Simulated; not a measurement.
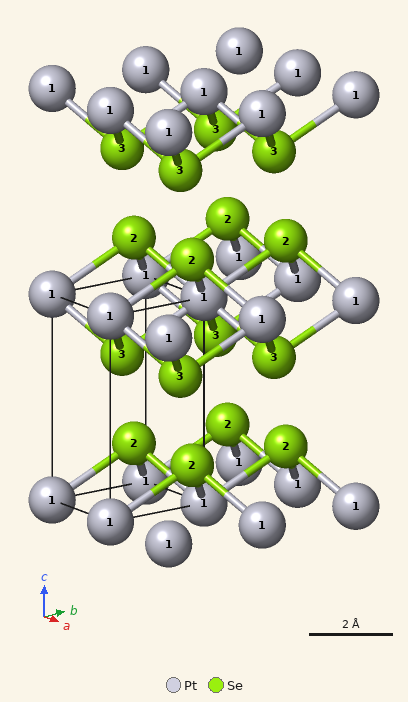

Figure 1. The structure (ball-and-stick view of the cell of the calculation, repeated 2 × 2 × 2, seen slightly off an axis; atoms are numbered from 1 in the order of the input). An atom can appear more than once, as a periodic image.

Single-point calculation of PtSe2

The run: single-point calculation of PtSe2 (P-3m1, 3 atoms in the cell). Method and program: DFT PBE, scalar-relativistic, plane waves, PAW, no spin polarisation.

The structure derives from an entry of the Crystallography Open Database. Figures and captions count atoms from 1; the log counts them from 0 in places.

**Input file**
```yaml
crystal:
  lattice:
    - [3.7240002924, 0.0, 0.0]
    - [-1.8620001463, 3.2250788569, 0.0]
    - [0.0, 0.0, 5.0619995757]
  atoms:
    - { symbol: Pt, position: [0.0, 0.0, 0.0] }
    - { symbol: Se, position: [0.3333333333, 0.6666666667, 0.25] }
    - { symbol: Se, position: [0.6666666667, 0.3333333333, 0.75] }
basis:
  ecutwfc: 420
  ecutrho_ratio: 4
kpoints:
  mp_grid: { grid: [8, 8, 6] }
hamiltonian:
  xc: pbe
scf:
  occupations: { method: gaussian, width: 0.05 }
output:
  forces: true
  stress: true
  eigenvalues: true
```

Hardware: 4 threads of Arm Neoverse V1, 24 GiB of memory available, shared host.

Launch command:
```bash
dft run input.yaml --threads 4 --pin off --max-ram 8192MiB --backend cpu --events-out ev --progress --plain --runs-dir out
```

**The program's output**
```
Engine: dft, aarch64-unknown-linux-gnu
Pseudopotentials: kind: paw
Pseudopotential: Pt, paw, valence charge 18, recommended cutoff 420 eV (normal), Pt.paw
Pseudopotential: Se, paw, valence charge 16, recommended cutoff 420 eV (normal), Se.paw
Functional definition: PBE
  parameter kappa = 0.804
  parameter beta = 0.06672455060314922
  exchange = pbe_x(kappa = kappa, mu = beta*pi^2/3)
  correlation = pbe_c(beta = beta)
Crystal: 3 atoms, lattice volume = 60.796 Å³
Basis set: ecut = 420 eV, 1205 PW (Γ), exchange–correlation on 50×50×72 points (8 copies of the dense FFT grid, shifted against one another)
Bands: 30, of which v1, the nominal top of the filled ones, is band 25 counted from 1 (24 counted from 0)
Symmetry: 12 space group operations
Space group: P-3m1 (ITA 164), of the structure as read, at distance tolerance 3.9e-5 Å
k-points: 50 of 384
Non-local potential: Pt, projectors of the file, l = 0: 3, l = 1: 2, l = 2: 2, l = 3: 1
Non-local potential: Se, projectors of the file, l = 0: 2, l = 1: 2, l = 2: 3, l = 3: 1
PAW form: soft (Blöchl's): semilocal exchange-correlation on the pseudo side does not see the compensation charge
PAW one-centre angular grid: Pt, 590 points (default); XC on 64 Gauss nodes
PAW one-centre angular grid: Se, 590 points (default); XC on 64 Gauss nodes
Initial density: superposition of atomic densities (neutral atoms: chi_scale 0, normalization atom), corrected by the library's trained network
Initial wavefunctions: pseudopotential atomic-orbital guess
Functional: x = pbe(κ = 0.804, μ = 0.2195149727645171), c = pbe(β = 0.06672455060314922)
SCF iter   1: F=—  HF=-23462.253232 eV  |F-HF|=—  |Δ(HF+E_count)|=         —  Δρ=3.03e-3  dr2=4.52e-3  ethr=1.77e-3  ⟨swp⟩=6.0  Hψ=5861  notcnv=0
preconditioner: auto → LDOS  [metal: Δε(μ)=0.024 eV  Ē_g=10.191 eV  σ=0.050 eV  W_gap=0.25  n_scr=22 (ndim 8)  ℏωp=22.3 eV  f_vac=0.035  D(μ)=1.25/eV (n_scr^D=2)  β→1.0]
SCF iter   2: F=—  HF=-23462.254746 eV  |F-HF|=—  |Δ(HF+E_count)|=   1.51e-3  Δρ=8.09e-4  dr2=4.45e-4  ethr=9.03e-6  ⟨swp⟩=2.0  Hψ=2657  notcnv=0  defer=26
SCF iter   3: F=—  HF=-23462.254687 eV  |F-HF|=—  |Δ(HF+E_count)|=   5.81e-5  Δρ=2.72e-4  dr2=7.31e-5  ethr=8.90e-7  ⟨swp⟩=2.0  Hψ=2661  notcnv=0  defer=26
SCF iter   4: F=—  HF=-23462.254645 eV  |F-HF|=—  |Δ(HF+E_count)|=   4.28e-5  Δρ=4.88e-5  dr2=1.25e-6  ethr=1.46e-7  ⟨swp⟩=2.0  Hψ=1910  notcnv=0  defer=26
iter 5 did not close the SCF: its close was put off for the readings that it lacked (scf_convergence_deferred on its scf_iter line)
SCF iter   5: F=-23462.254646 eV  HF=-23462.254646 eV  |F-HF|=9.53e-9  |Δ(HF+E_count)|=   8.24e-7  Δρ=9.24e-6  dr2=7.59e-8  ethr=2.50e-9  ⟨swp⟩=2.5  Hψ=2582  notcnv=0  defer=26
SCF iter   6: F=-23462.254646 eV  HF=-23462.254646 eV  |F-HF|=2.56e-9  |Δ(HF+E_count)|=   3.67e-8  Δρ=2.58e-6  dr2=4.22e-9  ethr=1.52e-10  ⟨swp⟩=4.9  Hψ=6211  notcnv=0
SCF 1 converged in 6 iterations: F = -23462.254646 eV  dr2 = 4.22e-9
  greatest PAW one-centre occupation: 1.000 electrons in one spin orbital (limit 2), on the Pt atom at site 0 (counted from 0), in its partial waves of l = 0
SCF converged after 6 iterations
Free energy (F): -23462.254646 eV
Harris-Foulkes:  -23462.254646 eV  (|F-HF|=2.56e-9)
Internal energy: -23462.252900 eV  (E = F + TS)
E sigma→0 (E₀):  -23462.253773 eV
Entropy (-TS):   -0.001746 eV (-0.582 meV/atom)
Fermi energy:    13.423539 eV
--- Per-component energies (eV) ---
  E_band       = -958.434112
  E_kinetic    = 876.368052
  E_local      = -6791.630918  (includes V_loc(G=0)·N_el)
  E_nonlocal   = -990.510701
  E_hartree    = 3150.775800
  E_xc         = -471.388084
  E_vxc        = -500.868205  (∫ρ·V_xc dr)
  E_paw        = -13277.930731  (= ΣΔE_a)
  E_vpaw       = 146.660947  (= ΣTr[D̂ρ^β])
  E_aug_tail   = -0.000985  (compensation charges beyond the density's cutoff)
  E_ewald      = -5957.935333
  E_smearing   = -0.001746  (= −TS)
  E_closure    = -0.000000  (closes the sum)
  Σ components = -23462.254646   (vs F -23462.254646, Δ=0.00e0)
--- Forces (eV/Å), atoms counted from 1 ---
  atom   1  Pt     0.00000000     0.00000000     0.00000000
  atom   2  Se    -0.00000000    -0.00000000     0.58254220
  atom   3  Se     0.00000000     0.00000000    -0.58254220
  max |Σ_I F_I| component: 8.10e-18 eV/Å
--- Stress (GPa, compression-positive) ---
        7.965379       0.000000      -0.000000
        0.000000       7.965379       0.000000
       -0.000000       0.000000       5.940519
  P = ⅓ Tr σ = 7.2904 GPa (72.904 kbar)
--- Band table (eV; the first three rows and the last of 50) ---
  k-point 0: bands = ["-86.2367", "-40.4893", "-40.4893", "-40.3973", "-35.2396", "-35.2396", "-35.2372", "-35.2372", "-35.2232", "-35.2232", "-35.2183", "-35.2183", "-35.2134", "-35.2132", "-2.4049", "0.4206", "6.1081", "6.8191", "6.8191", "9.2796", "9.2796", "10.7221", "12.2399", "12.2399", "13.7172", "14.7786", "14.7786", "16.9272", "17.5301", "20.6154"]
  k-point 1: bands = ["-86.2366", "-40.4893", "-40.4893", "-40.3973", "-35.2395", "-35.2395", "-35.2372", "-35.2372", "-35.2230", "-35.2230", "-35.2186", "-35.2186", "-35.2135", "-35.2131", "-2.3023", "0.1693", "6.4798", "6.8322", "6.8322", "9.2713", "9.2713", "10.6997", "12.1177", "12.1177", "13.0883", "14.9882", "14.9882", "17.1423", "18.1575", "20.5177"]
  k-point 2: bands = ["-86.2366", "-40.4893", "-40.4893", "-40.3973", "-35.2394", "-35.2394", "-35.2373", "-35.2373", "-35.2224", "-35.2224", "-35.2192", "-35.2192", "-35.2135", "-35.2130", "-2.0336", "-0.3598", "6.8587", "6.8587", "7.3153", "9.2559", "9.2559", "10.5728", "11.9030", "11.9030", "12.0399", "15.4064", "15.4064", "17.7181", "19.1806", "20.2598"]
  k-point 49: bands = ["-86.2364", "-40.4977", "-40.4951", "-40.3966", "-35.2390", "-35.2388", "-35.2382", "-35.2374", "-35.2219", "-35.2209", "-35.2205", "-35.2204", "-35.2128", "-35.2128", "-0.4488", "-0.3132", "6.3717", "6.8805", "7.5283", "8.4272", "8.8306", "9.4687", "9.6587", "10.7963", "10.8655", "15.0841", "15.3977", "19.3349", "19.9933", "21.0810"]
```

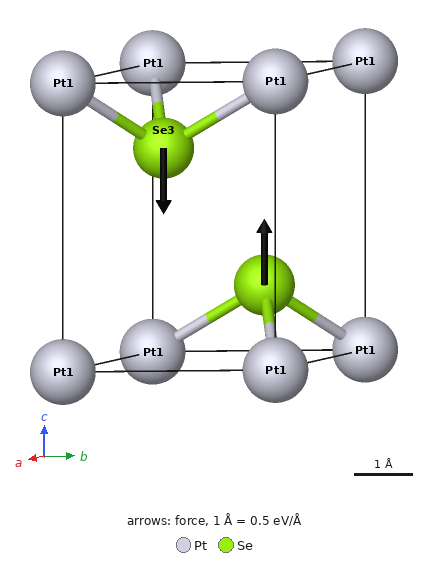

Figure 2. Forces on the atoms as black arrows (ball-and-stick view of the cell of the calculation, seen at an oblique angle; atoms are numbered from 1 in the order of the input). The largest act on Se2, Se3 (0.58 eV/Å). The geometry is not a stationary point of this energy.

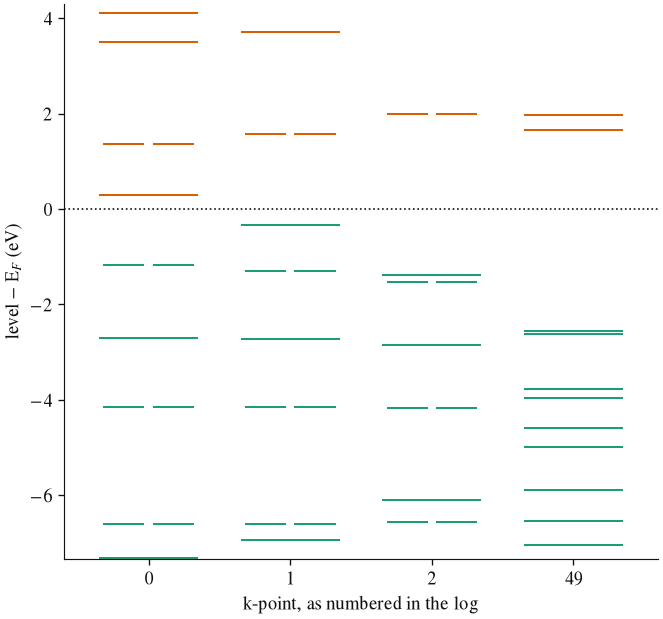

Figure 3. Kohn–Sham levels near the Fermi level (dotted) at the few k-points that the log prints; levels within 0.02 eV of each other stand side by side. The system is metallic on the full mesh.

**Results in brief**

```tsv
quantity	value
outcome	converged
space group (tolerance 0.01 Å)	P-3m1 (164)
electrons treated	50
free energy	−23462.2546 eV
Fermi energy	13.424 eV
gap on the k-point mesh	none (metallic)
pressure	7.29 GPa
largest force (length of the vector)	0.583 eV/Å
wall time	1.3 s (CPU time 4.6 s)
peak memory	0.4 GiB
```

Spin–orbit coupling is left out, which matters for Pt. The cell is under a pressure of 7.3 GPa at this level, so it is not at its equilibrium volume.
